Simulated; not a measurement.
# Optical spectrum of MnSO (model structure), level by level, part 2 of 2

Aim: to see which settings the spectrum of MnSO (model structure) depends on, and what each costs. The structure is a model built here, which may or may not match a known phase.

DFT, PBE, plane-wave PAW, default files, scalar-relativistic, independent-particle optical response without local fields.

So far. Step 5 (Hybrid HSE06): Against “PBE on a coarse mesh, 8×8×1”: The static polarisability goes from 8.87 to 3.75 Å and the least direct gap goes from 0.743 to 2.22 eV, at 114 times that run's time. Step 6 (Biaxial strain, x -2.0 %, y -2.0 %): The static polarisability goes from 7.49 to 8.05 Å, the least direct gap goes from 0.741 to 0.648 eV, the onset goes from 0.741 to 0.648 eV and the strongest peak goes from 3.95 to 4.20 eV, at about the same cost.

In doubt: masses and optical values from hybrid runs of this build are listed as unsure, which bears on optical spectra.

## Step 7: One more variant

In this try the input is made faulty on purpose, to show what that does.

input.yaml reads:

```yaml
crystal:
  lattice:
    - [3.0824248416, 0.0, 0.0]
    - [1.5412124208, 2.6694582181, 0.0]
    - [0.0, 0.0, 28.0851534859]
  atoms:
    - { symbol: Mn, position: [0.6666666667, 0.6666666667, 0.3113270334], spin: 4.0 }
    - { symbol: S, position: [0.0, 0.0, 0.3632468899] }
    - { symbol: O, position: [0.3333333333, 0.3333333333, 0.2812811376] }
  periodic: [true, true, false]
magnetization:
  spin_polarized: true
kpoints:
  mp_grid: { grid: [10, 10, 1] }
scf:
  occupations: { method: gaussian, width: 0.02 }
  max_iter: 60
hamiltonian:
  xc: pbe
  pseudopotentials: { kind: paw }
output:
  optics:
    e_range: [0, 10]
    de: 0.05
    sigma: 0.05
    nscf_kmesh: { grid: [1, 1, 1] }
    bands: { spectra_wanted_up_to: 10 }
    kdotp_interpolation: "off"
```

On the command line:

```sh
dft run input.yaml --threads 4 --pin off --max-ram 8192MiB --backend cpu --events-out ev --progress --plain --runs-dir out
```

Numbers of over 12 decimals in the logs are rounded to 6 here.

The program printed:

```text
[...]
Crystal: 3 atoms, lattice volume = 231.096 Å³
Basis set: ecut = 420 eV, 4461 PW (Γ)
Bands: 20, of which v1, the nominal top of the filled ones, is band 14 counted from 1 (13 counted from 0)
Symmetry: 6 space group operations
[...]
k-points: 14 of 100 (time reversal used)
[...]
Starting moments: Σ|m| = 4 μB on 1 of 3 sites
[...]
SCF iter   1: F=—  HF=-5371.351892 eV  |F-HF|=—  |Δ(HF+E_count)|=         —  Δρ=4.40e-2 (↑4.40e-2 ↓2.50e-2)  dr2=9.74e0  dr2_m=7.49e-1  M=3.000 μB ∫|m|=3.364 μB  β_m=0.30  ethr=3.10e-3  ⟨swp⟩=14.6  Hψ=5012  notcnv=0
[...]
SCF iter   2: F=—  HF=-5369.300013 eV  |F-HF|=—  |Δ(HF+E_count)|=    2.05e0  Δρ=2.56e-2 (↑2.46e-2 ↓2.56e-2)  dr2=1.22e1  dr2_m=2.71e-1  M=3.000 μB ∫|m|=3.177 μB  β_m=0.24  ethr=3.10e-3  ⟨swp⟩=5.2  Hψ=1801  notcnv=0  defer=52
[...]
spin=Collinear: LDOS preconditioning applied to the charge; magnetization (m = ρ↑ − ρ↓) channel mixes plain (no charge-response kernel on spin).
SCF iter   3: F=—  HF=-5369.010051 eV  |F-HF|=—  |Δ(HF+E_count)|=   2.90e-1  Δρ=1.97e-2 (↑1.97e-2 ↓9.24e-3)  dr2=8.63e-1  dr2_m=3.22e-1  M=3.000 μB ∫|m|=3.260 μB  β_m=0.31  ethr=3.10e-3  ⟨swp⟩=4.2  Hψ=1625  notcnv=0  defer=55
[...]
SCF iter  20: F=-5368.878778 eV  HF=-5368.878778 eV  |F-HF|=2.18e-11  |Δ(HF+E_count)|=  1.18e-11  Δρ=1.07e-8 (↑1.07e-8 ↓4.13e-9)  dr2=2.69e-13  dr2_m=3.66e-14  M=3.000 μB ∫|m|=3.207 μB  ethr=1.00e-12  ⟨swp⟩=15.1  Hψ=3351  notcnv=0
SCF 1 converged in 20 iterations: F = -5368.878778 eV  dr2 = 2.69e-13
[...]
NSCF: frozen V_eff on 1 k-points
[...]
WARN: output.optics: on 12 of the rows wanted, those up to 10.000 eV, the energy-loss function is not bounded in the bands left out, and is left empty along some axis. In full: what the bands over the 27 summed would add to eps1, eps2 and the energy-loss function is held between a lower and an upper bound (32 Lanczos steps). eps1, eps2 and their loss function (loss_summed_bands) are given on every row as the summed b [...]
SCF converged after 20 iterations
Magnetization: 3.0000 μB (15.0000 up, 12.0000 down)
Absolute magnetization: 3.2071 μB (∫|ρ↑−ρ↓|, with the PAW one-centre terms)
[...]
Per-site moments (μB) at R_I (Å): [(2.513274, 0.812446), (-0.068402, 0.949054), (0.170959, 0.812446)]
Free energy (F): -5368.878778 eV
[...]
Internal energy: -5368.878778 eV  (E = F + TS)
E sigma→0 (E₀):  -5368.878778 eV
Fermi energy:    -6.046586 eV
[...]
--- Band table (eV; the first three rows and the last of 28) ---
  k-point 0 ↑: bands = [... 10 lower, -8.6437, -8.6437, -6.8791, -6.3947, -6.3947, -3.6057, -3.6057, -1.3589 (-1.3594°), ... 2 higher]
  k-point 1 ↑: bands = [... 10 lower, -8.7541, -8.5519, -7.1892, -6.4014, -6.3990, -4.1359, -3.7288, -1.1066 (-1.1072°), ... 2 higher]
  k-point 2 ↑: bands = [... 10 lower, -8.9701, -8.3850, -7.5588, -6.5379, -6.4660, -5.0236, -3.9529, -0.4358 (-0.4366°), ... 2 higher]
  k-point 13 ↓: bands = [... 10 lower, -8.8800, -8.5164, -5.0996, -4.8656, -4.4928, -4.1475, -2.7350, 1.8001, ... 2 higher]
  ° read free of the cell's end (the report's vacuum.weakly_bound_levels)
```

Elapsed: 6.9 s, on 4 threads of Intel Xeon 6975P-C (Granite Rapids), shared host; peak memory 0.6 GiB.

Reading the cycles: dr2 is the Hartree energy of the density residual (eV), the measure of convergence; HF is the Harris–Foulkes estimate of the energy, which meets the free energy F at convergence.

The run finished. A setting was moved off its sound value on purpose, so it serves as a test and not as the result.

The fault put into the input: one k-point with the interpolation off (output.optics.kdotp_interpolation = "off" and output.optics.nscf_kmesh.grid = [1, 1, 1]).

The base run's input doesn't have this fault.

The static polarisability goes from 7.49 to 151 Å and the least direct gap stays at 0.741 eV, in 29 % of the base run's time.

The absorbance of the free sheet has structure finer than the step of the table below, so its rows give means over 0.5 eV, whole bins alone (the curve runs from 0 to 10 eV). Peaks (eV: height): sound run 1.50: 9.24, 2.75: 11.7, 3.35: 13.2, 3.65: 11.0, 3.95: 16.0, 4.70: 11.8, 6.25: 6.84; this run 1.70: 36.1, 2.80: 43.9, 3.65: 35.8, 5.90: 37.0, 9.00: 39.1, 9.60: 47.4, 9.95: 42.7.

The runs together. The absorbance of the free sheet by photon energy; means over each step:

```csv
photon energy (eV),sound run (%),this run (%)
0.5,0.0876,4.78
1.0,2.17,3.72
1.5,6.97,6.38
2.0,6.55,1.03
2.5,9.32,3.62
3.0,7.95,8.11
3.5,10.5,7.80
4.0,11.8,0.0585
4.5,10.6,0
5.0,8.67,8.09
5.5,5.08,3.92
6.0,5.95,8.24
6.5,5.74,1.36
7.0,4.76,1.71
7.5,3.17,0.599
8.0,2.45,1.67
8.5,2.25,0.0924
9.0,4.62,11.7
9.5,8.74,15.5
```

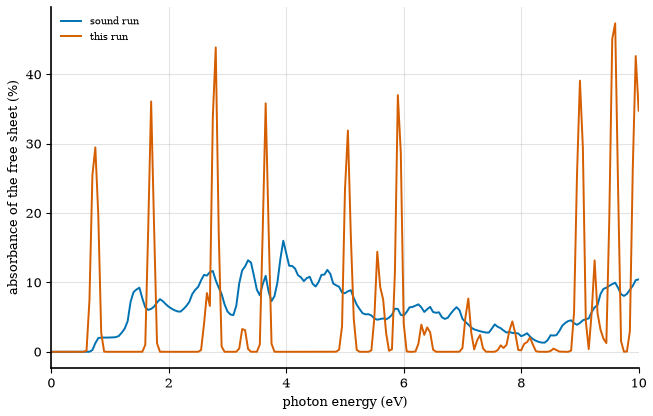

Absorbance of the free sheet, plotted against photon energy.

## Step 8: Uniaxial strain, x -2.0 %

How does the response follow a deformation of the cell?

Edit input.yaml of step 7 so:

```diff
@@ -2,4 +2,4 @@
   lattice:
-    - [3.0824248416, 0.0, 0.0]
-    - [1.5412124208, 2.6694582181, 0.0]
+    - [3.0207763448, 0.0, 0.0]
+    - [1.5103881724, 2.6694582181, 0.0]
     - [0.0, 0.0, 28.0851534859]
@@ -16,3 +16,2 @@
   occupations: { method: gaussian, width: 0.02 }
-  max_iter: 60
 hamiltonian:
@@ -25,4 +24,3 @@
     sigma: 0.05
-    nscf_kmesh: { grid: [1, 1, 1] }
+    nscf_kmesh: { grid: [18, 18, 1] }
     bands: { spectra_wanted_up_to: 10 }
-    kdotp_interpolation: "off"
```

The program printed:

```text
[...]
Crystal: 3 atoms, lattice volume = 226.474 Å³
Basis set: ecut = 420 eV, 4385 PW (Γ)
Bands: 20, of which v1, the nominal top of the filled ones, is band 14 counted from 1 (13 counted from 0)
[...]
k-points: 31 of 100 (time reversal used)
[...]
SCF 1 converged in 19 iterations: F = -5368.864648 eV  dr2 = 6.92e-12
[...]
SCF converged after 19 iterations
Magnetization: 3.0000 μB (15.0000 up, 12.0000 down)
[...]
Free energy (F): -5368.864648 eV
[...]
Fermi energy:    -5.944090 eV
[...]
(head of the table of spectra)
# eps_inf(xx yy zz) = 4.568445 4.441682 2.261414
# eps_inf_bands = all
# eps_inf_summed_bands(xx yy zz) = 4.522668 4.396231 2.210077
# eps_inf_completed(xx yy zz) = 4.568445 4.441682 2.261414
# k_sum = mesh_cells
# eps2_relative_error = 0.0016
# eps_inf_relative_error = 0.0041
# f_sum_n_eff(xx yy zz) = 11.669500 11.683341 10.921918 of n_electrons = 27.000000
# f_sum_n_eff_momentum_only(xx yy zz) = 10.851607 10.890214 10.462175
# n_bands = 33
# n_bands_set_by = photon_energy
# valid_up_to_ev = 14.010974
# evaluated_top_ev = 97.300000
# all_electron_strengths = true
# band_completion = completed
# lanczos_steps = 10
# wanted_up_to_ev = 10.000000
# change_inside_cells = 0.0010 (estimated)
```

Elapsed: 52 s, on 4 threads; peak memory 2.3 GiB.

Read-outs, printed or worked out from the files:

```
magnetization                                         : 3.000 μB
absolute magnetization                                : 3.158 μB
site moments                                          : 2.467, -0.05089, 0.1813 μB
static polarisability along x                         : 7.975 Å
onset (0.5 % absorbance, or the direct gap if higher) : 0.5693 eV
strongest absorbance peak                             : 4.086 eV
peak absorbance                                       : 14.96 %
least direct gap on the mesh                          : 0.5693 eV
spectra valid up to                                   : 14.01 eV
program's estimate of the k-sum error in Im epsilon   : 0.16 %
electrons in the f-sum                                : 11.67
```

The atoms keep their fractional positions in the strained cell; they aren't relaxed.

The static polarisability goes from 7.49 to 7.98 Å, the least direct gap goes from 0.741 to 0.569 eV, the onset goes from 0.741 to 0.569 eV and the strongest peak goes from 3.95 to 4.09 eV, at 2.2 times the base run's time.

## Step 9: Cost and result

Missteps, static runs and runs along another axis are left out of this table.

Times are for 4 threads of Intel Xeon 6975P-C (Granite Rapids), shared host. The series side by side:

```csv
no.,run,least direct gap on the mesh (eV),static polarisability along x (Å),time,memory (GiB)
1,spectrum,0.7407,7.491,24 s,1.2
2,"PBE on a coarse mesh, 8×8×1 (k not converged)",0.7430,8.867,5.5 s,0.59
3,hybrid HSE06 (k not converged),2.217,3.751,10 min,2.6
4,"biaxial strain, x -2.0 %, y -2.0 %",0.6476,8.048,24 s,1.2
5,"uniaxial strain, x -2.0 %",0.5693,7.975,52 s,2.3
```

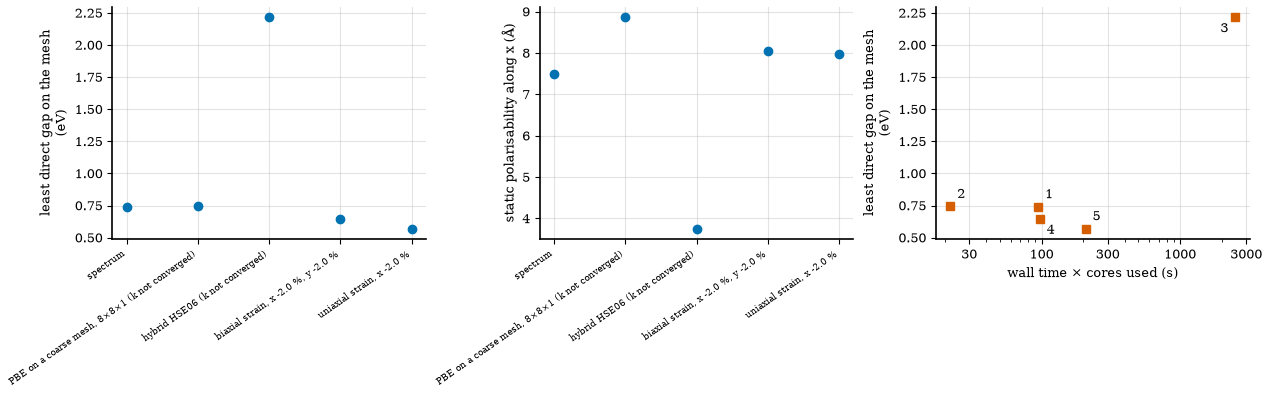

The series as plots; the last panel sets the first result against cost, with the runs numbered as in the table.

## Step 10: Summary of results

```
static polarisability along x                         : 7.49 Å
onset (0.5 % absorbance, or the direct gap if higher) : 0.741 eV
strongest absorbance peak                             : 3.95 eV
peak absorbance                                       : 16.0 %
```

What this shows: The static polarisability, missteps apart, moves most in “hybrid HSE06, against PBE on a coarse mesh, 8×8×1” (-58 %), “PBE on a coarse mesh, 8×8×1” (+18 %) and “biaxial strain, x -2.0 %, y -2.0 %” (+7 %). In the base run the highest peak of the absorbance is 16.0 % of normally incident light, at 3.95 eV (E ∥ x, up to 10 eV). Across the runs of step 9 the least direct gap on the mesh runs from 0.569 eV (uniaxial strain, x -2.0 %) to 2.22 eV (hybrid HSE06 (k not converged)), while the wall time spans a factor of 114. Excitons and phonon-assisted transitions are missing, and so are local fields; PBE gaps are as a rule too small, which pulls the onset down and the polarisability up. In the base run ε includes the program's bounded estimate of what the bands above those summed add. The magnetic state comes from one start and need not be the lowest. In the base run the cell is 28.1 Å high, and the in-plane polarisability is (ε − 1) times that height over 4π; a run in another cell uses its own height.

[Logs are printed without paths, hosts, clocks, repeated set-up lines and the standing remarks that a program may print on its own settings, such as how far it seeks lower states.]

[Hosts, paths, dates, database ids (printed as entryN), source tags and the programs' standing remarks are cut or masked in the printed files.]
